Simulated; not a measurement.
# SiGeH₂ (triplet): correlated methods under varied settings

What do other methods and options give for SiGeH₂ (triplet) at this geometry, and how long do they take?

Program: an electronic-structure code, Gaussian basis. Level of theory: the settings change from run to run. These are calculated values, not measurements.

25 further runs of the same task are left out: 10 that didn't finish, 15 set aside as unsound or not needed.

## (1) The geometry

The geometry is a PBE0/def2-TZVP stationary point (not a proven minimum). No spin-orbit coupling is included. The filled d shell of Ge may be among the frozen orbitals whatever the setting's name suggests; the logs give the count.

4 atoms, charge 0, spin multiplicity 3.

Atoms are counted from 1 here; the program's logs count them from 0.

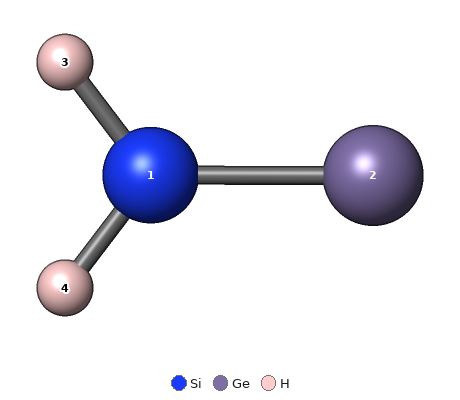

The geometry (silicon blue, germanium purple, hydrogen pink); atoms are numbered from 1 in the order of the file.

Geometry (Å):

```
Si    0.0000    0.0000    1.6381
Ge    0.0000    0.0000   -0.7039
H     0.0000    1.1919    2.5412
H     0.0000   -1.1919    2.5412
```

## (2) HF/cc-pVDZ

The input, in.yaml:

```yaml
crystal:
  periodic: [false, false, false]
  atoms:
    - {symbol: Si, position_ang: [0.000000, 0.000000, 1.638136]}
    - {symbol: Ge, position_ang: [0.000000, 0.000000, -0.703890]}
    - {symbol: H, position_ang: [0.000000, 1.191949, 2.541160]}
    - {symbol: H, position_ang: [0.000000, -1.191949, 2.541160]}
basis:
  gaussian: {orbitals: cc-pVDZ}
magnetization: {spin_polarized: false, initial_magnetization: 2}
hamiltonian: {xc: hf, pseudopotentials: {relativity: scalar}}
scf: {lower_state_search: off}
output: {forces: true, orbitals: {seedname: orbitals}}
```

The run is started by

```console
dft run in.yaml --threads 1 --pin off --events-out ev --progress --plain --max-ram 2393MiB
```

The log of the run:

```text
Functional definition: HF
  name "HF"
  cite "Fock, Z. Phys. 61, 126 (1930) doi:10.1007/BF01340294"
  parent pbe
  exchange = exact_x
  correlation = 0
these checks for a lower state are left out or cut short: stability, starts, cluster_reference, orbital_swaps, neighbouring_geometries, increment
598 factors; integrals over basis functions are off by at most 1.4e-3 eV
mean field evaluation 1: about -64844.7237 eV, gradient 8.4e0 eV
mean field evaluation 2: about -64844.7260 eV, gradient 8.4e0 eV
mean field evaluation 4: about -64845.3467 eV, gradient 7.4e-1 eV
mean field evaluation 8: about -64845.3521 eV, gradient 9.5e-3 eV
mean field -64845.35212464 eV, -2383.0227368222 hartree, gradient 1.4e-6 eV, S^2 2.000000; 0 other end points of the search recorded, 0 dependent functions left out
the calculation of the forces begins
reference -64845.35212464 eV, -2383.0227368222 hartree; 25, 23 occupied and 30, 32 virtual orbitals, 598 factors
Total energy: -64845.35212464 eV, -2383.0227368222 hartree
Relativity: scalar
Atom 0 at     0.000000     0.000000     1.638136 Å, force    -0.000000     0.000000     0.305059 eV/Å
Atom 1 at     0.000000     0.000000    -0.703890 Å, force    -0.000000    -0.000000    -0.063003 eV/Å
Atom 2 at     0.000000     1.191949     2.541160 Å, force     0.000000    -0.034043    -0.121028 eV/Å
Atom 3 at     0.000000    -1.191949     2.541160 Å, force     0.000000     0.034043    -0.121028 eV/Å
Dipole moment:     0.000000     0.000000     0.191120 e Å
Checks for a lower state left out: stability, starts, cluster_reference, orbital_swaps, neighbouring_geometries, increment
```

It took 0.99 s on 1 thread of Arm Neoverse V2, shared host.

## (3) CCSDT(Q)/B on UHF/6-31G

The input, in.yaml:

```yaml
crystal:
  periodic: [false, false, false]
  atoms:
    - {symbol: Si, position_ang: [0.000000, 0.000000, 1.638136]}
    - {symbol: Ge, position_ang: [0.000000, 0.000000, -0.703890]}
    - {symbol: H, position_ang: [0.000000, 1.191949, 2.541160]}
    - {symbol: H, position_ang: [0.000000, -1.191949, 2.541160]}
basis:
  gaussian: {orbitals: 6-31G, point_charges: [{charge: -0.50, position_ang: [4.924, 0.886, 0.883]}]}
magnetization: {spin_polarized: true, initial_magnetization: 2}
correlation: {method: ccsdt_q_b, electrons: outside_noble_gas}
scf: {omitted_lower_state_checks: [cluster_reference]}
```

Same command.

The log of the run:

```text
Functional definition: HF
  name "HF"
  cite "Fock, Z. Phys. 61, 126 (1930) doi:10.1007/BF01340294"
  parent pbe
  exchange = exact_x
  correlation = 0
these checks for a lower state are left out or cut short: cluster_reference
793 factors; integrals over basis functions are off by at most 7.7e-8 eV
mean field evaluation 1: about -64354.6007 eV, gradient 5.6e0 eV
mean field evaluation 2: about -64354.6574 eV, gradient 5.7e0 eV
mean field evaluation 4: about -64355.1717 eV, gradient 6.3e-1 eV
mean field evaluation 8: about -64355.1957 eV, gradient 1.6e-1 eV
mean field evaluation 16: about -64354.5422 eV, gradient 2.9e0 eV
mean field evaluation 32: about -64354.1460 eV, gradient 4.0e-1 eV
mean field -64355.19754918 eV, -2365.0098884126 hartree, gradient 3.0e-6 eV, S^2 2.010607; 5 other end points of the search recorded, 0 dependent functions left out
19 core orbitals not correlated: weight in the atoms' cores, before any rotation towards them, 0.999 or more for the frozen orbitals, at most 0.000 for the correlated occupied ones
reference -64355.19754918 eV, -2365.0098884126 hartree; 6, 4 occupied and 21, 23 virtual orbitals, 793 factors
second order -2.05715252 eV of doubles, -0.00000000 eV of singles
cycle   1  -2.52038276 eV  change   -4.6e-1 eV  update   7.2e-2
cycle   2  -2.82102997 eV  change   -3.0e-1 eV  update   3.4e-2
cycle   3  -2.84284305 eV  change   -2.2e-2 eV  update   1.2e-2
cycle   4  -2.84694727 eV  change   -4.1e-3 eV  update   6.2e-3
cycle   5  -2.84733099 eV  change   -3.8e-4 eV  update   2.4e-3
cycle   6  -2.84645979 eV  change    8.7e-4 eV  update   9.7e-4
cycle   7  -2.84635582 eV  change    1.0e-4 eV  update   4.2e-4
cycle   8  -2.84647210 eV  change   -1.2e-4 eV  update   2.2e-4
cycle   9  -2.84643439 eV  change    3.8e-5 eV  update   1.5e-4
cycle  10  -2.84638795 eV  change    4.6e-5 eV  update   1.1e-4
cycle  11  -2.84640463 eV  change   -1.7e-5 eV  update   8.5e-5
cycle  12  -2.84642209 eV  change   -1.7e-5 eV  update   4.9e-5
cycle  13  -2.84644671 eV  change   -2.5e-5 eV  update   2.6e-5
cycle  14  -2.84643069 eV  change    1.6e-5 eV  update   1.3e-5
cycle  15  -2.84641796 eV  change    1.3e-5 eV  update   6.8e-6
cycle  16  -2.84641647 eV  change    1.5e-6 eV  update   3.7e-6
cycle  17  -2.84641812 eV  change   -1.6e-6 eV  update   2.5e-6
cycle  18  -2.84641969 eV  change   -1.6e-6 eV  update   1.5e-6
cycle  19  -2.84641968 eV  change    9.5e-9 eV  update   9.6e-7
perturbative correction -0.00359899 eV, -0.0001322605 hartree
Total energy: -64358.04756784 eV, -2365.1146246668 hartree
Checks for a lower state left out: cluster_reference
```

It took 8.5 s on 1 thread of Arm Neoverse V2, shared host.

From the report: ⟨S²⟩ of the determinant 2.011 (pure triplet: 2.00); correlation -2.8500 eV; T1 0.019; largest double amplitude 0.06.

## (4) BCCD(T)/6-31G*

The input, in.yaml:

```yaml
crystal:
  periodic: [false, false, false]
  atoms:
    - {symbol: Si, position_ang: [0.000000, 0.000000, 1.638136]}
    - {symbol: Ge, position_ang: [0.000000, 0.000000, -0.703890]}
    - {symbol: H, position_ang: [0.000000, 1.191949, 2.541160]}
    - {symbol: H, position_ang: [0.000000, -1.191949, 2.541160]}
basis:
  gaussian: {orbitals: "6-31G*", fitting: {mean_field: def2-universal-jkfit}}
magnetization: {spin_polarized: false, initial_magnetization: 2}
hamiltonian: {xc: {name: PBE}}
correlation: {method: bccd_t, electrons: valence}
```

Launched as before.

The log of the run:

```text
Functional definition: PBE
  name "PBE"
  cite "Perdew, Burke & Ernzerhof, Phys. Rev. Lett. 77, 3865 (1996) doi:10.1103/PhysRevLett.77.3865"
  parent pbe
  parameter kappa = 0.804
  parameter beta = 0.06672455060314922
  exchange = pbe_x(kappa = kappa, mu = beta*pi^2/3)
  correlation = pbe_c(beta = beta)
430 factors; integrals over basis functions are off by at most 8.3e-2 eV
mean field evaluation 1: about -64404.8263 eV, gradient 1.5e1 eV
mean field evaluation 2: about -64404.8241 eV, gradient 1.5e1 eV
mean field evaluation 4: about -64405.1403 eV, gradient 6.7e0 eV
mean field evaluation 8: about -64405.3900 eV, gradient 5.4e-2 eV
mean field evaluation 16: about -64403.8135 eV, gradient 6.2e0 eV
mean field evaluation 32: about -64403.8135 eV, gradient 6.2e0 eV
mean field evaluation 64: about -64402.3515 eV, gradient 2.9e0 eV
mean field evaluation 96: about -64405.3900 eV, gradient 5.6e-6 eV
mean field -64405.38996877 eV, -2366.8544258111 hartree, gradient 5.6e-6 eV, S^2 2.000000; 11 other end points of the search recorded, 0 dependent functions left out
14 core orbitals not correlated: weight in the atoms' cores, before any rotation towards them, 1.000 or more for the frozen orbitals, at most 0.000 for the correlated occupied ones
reference -64356.55715811 eV, -2365.0598531192 hartree; 11, 9 occupied and 33, 35 virtual orbitals, 430 factors
second order -8.78694091 eV of doubles, -0.61367609 eV of singles
cycle   1  -8.98017314 eV  change    4.0e-1 eV  update   8.3e-2
cycle   2  -9.32574787 eV  change   -3.5e-1 eV  update   3.0e-2
cycle   3  -9.38419875 eV  change   -5.8e-2 eV  update   1.2e-2
cycle   4  -9.38314001 eV  change    1.1e-3 eV  update   3.9e-3
cycle   5  -9.38483198 eV  change   -1.7e-3 eV  update   2.2e-3
cycle   6  -9.38482447 eV  change    7.5e-6 eV  update   1.2e-3
cycle   7  -9.38464080 eV  change    1.8e-4 eV  update   5.1e-4
cycle   8  -9.38477905 eV  change   -1.4e-4 eV  update   1.9e-4
cycle   9  -9.38482360 eV  change   -4.5e-5 eV  update   6.2e-5
cycle  10  -9.38477211 eV  change    5.1e-5 eV  update   2.2e-5
cycle  11  -9.38479302 eV  change   -2.1e-5 eV  update   8.2e-6
perturbative correction -0.24885790 eV, -0.0091453593 hartree
Total energy: -64366.19080903 eV, -2365.4138832608 hartree
```

Run time: 12 s. Hardware: 1 thread of Arm Neoverse V2, shared host.

From the report: correlation -9.6337 eV; largest double amplitude 0.05.

## (5) CCSD/cc-pVDZ

in.yaml: that of step 4 with these lines changed.

```diff
@@ -8,5 +8,7 @@
 basis:
-  gaussian: {orbitals: "6-31G*", fitting: {mean_field: def2-universal-jkfit}}
+  gaussian: {orbitals: cc-pVDZ}
 magnetization: {spin_polarized: false, initial_magnetization: 2}
-hamiltonian: {xc: {name: PBE}}
-correlation: {method: bccd_t, electrons: valence}
+hamiltonian: {xc: {name: B3LYP}}
+correlation: {method: ccsd, electrons: outside_noble_gas}
+scf: {omitted_lower_state_checks: [cluster_reference]}
+output: {forces: true}
```

Same command.

The log of the run:

```text
Functional definition: B3LYP
  name "B3LYP"
  cite "Stephens, Devlin, Chabalowski & Frisch, J. Phys. Chem. 98, 11623 (1994) doi:10.1021/j100096a001"
  cite "Becke, Phys. Rev. A 38, 3098 (1988) doi:10.1103/PhysRevA.38.3098"
  cite "Lee, Yang & Parr, Phys. Rev. B 37, 785 (1988) doi:10.1103/PhysRevB.37.785"
  cite "Vosko, Wilk & Nusair, Can. J. Phys. 58, 1200 (1980) doi:10.1139/p80-159"
  parameter a0 = 0.2
  parameter ax = 0.72
  parameter ac = 0.81
  exchange = (1 - a0 - ax)*slater_x + ax*b88_x + a0*exact_x
  correlation = (1 - ac)*vwn_rpa_c + ac*lyp_c
these checks for a lower state are left out or cut short: cluster_reference
598 factors; integrals over basis functions are off by at most 1.4e-3 eV
mean field evaluation 1: about -64426.5861 eV, gradient 8.3e0 eV
mean field evaluation 2: about -64426.6142 eV, gradient 8.2e0 eV
mean field evaluation 4: about -64426.9084 eV, gradient 3.4e0 eV
mean field evaluation 8: about -64426.9761 eV, gradient 5.4e-2 eV
mean field evaluation 16: about -64426.9761 eV, gradient 1.7e-5 eV
mean field -64426.97613350 eV, -2367.6477027331 hartree, gradient 8.7e-7 eV, S^2 2.000000; 2 other end points of the search recorded, 0 dependent functions left out
19 core orbitals not correlated: weight in the atoms' cores, before any rotation towards them, 1.000 or more for the frozen orbitals, at most 0.000 for the correlated occupied ones
reference -64364.33512151 eV, -2365.3456880021 hartree; 6, 4 occupied and 30, 32 virtual orbitals, 598 factors
second order -4.22041908 eV of doubles, -0.25086461 eV of singles
cycle   1  -5.05851126 eV  change   -5.9e-1 eV  update   6.4e-2
cycle   2  -5.26180347 eV  change   -2.0e-1 eV  update   2.1e-2
cycle   3  -5.28197533 eV  change   -2.0e-2 eV  update   6.6e-3
cycle   4  -5.28329222 eV  change   -1.3e-3 eV  update   2.8e-3
cycle   5  -5.28314408 eV  change    1.5e-4 eV  update   1.3e-3
cycle   6  -5.28312179 eV  change    2.2e-5 eV  update   6.2e-4
cycle   7  -5.28330215 eV  change   -1.8e-4 eV  update   2.5e-4
cycle   8  -5.28333871 eV  change   -3.7e-5 eV  update   7.6e-5
cycle   9  -5.28332101 eV  change    1.8e-5 eV  update   2.5e-5
cycle  10  -5.28332339 eV  change   -2.4e-6 eV  update   9.3e-6
cycle  11  -5.28332305 eV  change    3.4e-7 eV  update   3.6e-6
cycle  12  -5.28332277 eV  change    2.8e-7 eV  update   1.2e-6
cycle  13  -5.28332226 eV  change    5.0e-7 eV  update   4.2e-7
the calculation of the forces begins
Total energy: -64369.61844377 eV, -2365.5398465141 hartree
Atom 0 at     0.000000     0.000000     1.638136 Å, force     0.000000     0.000000     0.355151 eV/Å
Atom 1 at     0.000000     0.000000    -0.703890 Å, force    -0.000000    -0.000000    -0.413751 eV/Å
Atom 2 at     0.000000     1.191949     2.541160 Å, force    -0.000000     0.074636     0.029300 eV/Å
Atom 3 at     0.000000    -1.191949     2.541160 Å, force    -0.000000    -0.074636     0.029300 eV/Å
Dipole moment:    -0.000000     0.000000     0.153586 e Å
Checks for a lower state left out: cluster_reference
```

Wall time 7.5 s (1 thread of Arm Neoverse V2, shared host).

From the report: correlation -5.2833 eV; T1 0.022; largest double amplitude 0.05. The orbitals are Kohn-Sham ones, so correlation energy and T1 don't compare with those on Hartree-Fock orbitals.

## (6) CCSDTQ on ROHF/STO-3G

The input, in.yaml:

```yaml
crystal:
  periodic: [false, false, false]
  atoms:
    - {symbol: Si, position_ang: [0.000000, 0.000000, 1.638136]}
    - {symbol: Ge, position_ang: [0.000000, 0.000000, -0.703890]}
    - {symbol: H, position_ang: [0.000000, 1.191949, 2.541160]}
    - {symbol: H, position_ang: [0.000000, -1.191949, 2.541160]}
basis:
  gaussian: {orbitals: STO-3G}
magnetization: {spin_polarized: false, initial_magnetization: 2}
correlation: {method: ccsdtq, electrons: outside_noble_gas}
```

Launched as before.

The log of the run:

```text
Functional definition: HF
  name "HF"
  cite "Fock, Z. Phys. 61, 126 (1930) doi:10.1007/BF01340294"
  parent pbe
  exchange = exact_x
  correlation = 0
399 factors; integrals over basis functions are off by at most 3.4e-8 eV
mean field evaluation 1: about -63629.5314 eV, gradient 1.1e1 eV
mean field evaluation 2: about -63629.5337 eV, gradient 1.1e1 eV
mean field evaluation 4: about -63630.4887 eV, gradient 1.3e0 eV
mean field evaluation 8: about -63630.5733 eV, gradient 4.1e-4 eV
mean field evaluation 16: about -63630.5625 eV, gradient 5.8e-1 eV
mean field evaluation 32: about -63630.0546 eV, gradient 2.2e0 eV
mean field evaluation 64: about -63627.8637 eV, gradient 2.2e-4 eV
mean field evaluation 96: about -63627.8637 eV, gradient 2.6e-4 eV
mean field evaluation 128: about -63622.2559 eV, gradient 2.9e0 eV
mean field evaluation 160: about -63627.8669 eV, gradient 1.9e-2 eV
mean field evaluation 192: about -63622.1609 eV, gradient 4.6e0 eV
mean field -63630.57272083 eV, -2338.3804171391 hartree, gradient 9.8e-6 eV, S^2 2.000000; 7 other end points of the search recorded, 0 dependent functions left out
mean field evaluation 224: about -63630.1017 eV, gradient 9.0e0 eV
determinant -63630.57272083 eV, -2338.3804171391 hartree, with singles and doubles -63632.69672372 eV, -2338.4584728058 hartree
determinant -63629.61427240 eV, -2338.3451948090 hartree, with singles and doubles -63631.62205233 eV, -2338.4189793606 hartree
determinant -63627.86367707 eV, -2338.2808616174 hartree, with singles and doubles -63631.48589105 eV, -2338.4139755259 hartree
19 core orbitals not correlated, not the lowest: weight in the atoms' cores, before any rotation towards them, 0.980 or more for the frozen orbitals, at most 0.019 for the correlated occupied ones
reference -63630.57272083 eV, -2338.3804171391 hartree; 6, 4 occupied and 4, 6 virtual orbitals, 399 factors
second order -1.39526903 eV of doubles, -0.02471486 eV of singles
cycle   1  -1.85130641 eV  change   -4.3e-1 eV  update   7.1e-2
cycle   2  -2.15793257 eV  change   -3.1e-1 eV  update   3.5e-2
cycle   3  -2.17439600 eV  change   -1.6e-2 eV  update   1.0e-2
cycle   4  -2.18306585 eV  change   -8.7e-3 eV  update   5.6e-3
cycle   5  -2.18428322 eV  change   -1.2e-3 eV  update   2.2e-3
cycle   6  -2.18231891 eV  change    2.0e-3 eV  update   8.8e-4
cycle   7  -2.18202346 eV  change    3.0e-4 eV  update   3.6e-4
cycle   8  -2.18218867 eV  change   -1.7e-4 eV  update   1.5e-4
cycle   9  -2.18212304 eV  change    6.6e-5 eV  update   7.7e-5
cycle  10  -2.18210267 eV  change    2.0e-5 eV  update   2.8e-5
cycle  11  -2.18210151 eV  change    1.2e-6 eV  update   1.3e-5
cycle  12  -2.18210445 eV  change   -2.9e-6 eV  update   5.9e-6
cycle  13  -2.18210825 eV  change   -3.8e-6 eV  update   2.3e-6
cycle  14  -2.18210654 eV  change    1.7e-6 eV  update   9.8e-7
cycle  15  -2.18210572 eV  change    8.2e-7 eV  update   3.8e-7
Total energy: -63632.75482654 eV, -2338.4606080451 hartree
```

Wall time 15 s (1 thread of Arm Neoverse V2, shared host); peak memory 0.31 GiB.

From the report: correlation -2.1821 eV; T1 0.021; largest double amplitude 0.09.

## (7) All runs side by side

Where basis and cores are those of an earlier UCCSDT(Q)/cc-pVDZ run (-64370.0620 eV), and the state is the same kind, the miss against it is given.

| level | correlated | functions | energy (eV) | from UCCSDT(Q) (meV) | time |
| --- | --- | --- | --- | --- | --- |
| HF/cc-pVDZ (relativity set) |  | 55 | -64845.3521 |  | 0.99 s |
| CCSDT(Q)/B on UHF/6-31G (beside a point charge) | outside noble gas | 46 | -64358.0476 |  | 8.5 s |
| BCCD(T)/6-31G* (on PBE orbitals) | valence | 58 | -64366.1908 |  | 12 s |
| CCSD/cc-pVDZ (on B3LYP orbitals) | outside noble gas | 55 | -64369.6184 | 443.6 | 7.5 s |
| CCSDTQ on ROHF/STO-3G | outside noble gas | 29 | -63632.7548 |  | 15 s |

## (8) Summary of results

```
quantity                                value
    runs                                    5
quickest  HF/cc-pVDZ (relativity set), 0.99 s
 slowest          CCSDTQ on ROHF/STO-3G, 15 s
```

Total energies in different bases, with other cores or another treatment of relativity can't be set against each other. CCSDTQ on ROHF/STO-3G took 15 times as long as HF/cc-pVDZ (relativity set); the jobs differ in more than the method. Cores frozen from Kohn-Sham orbitals shift the total energy.
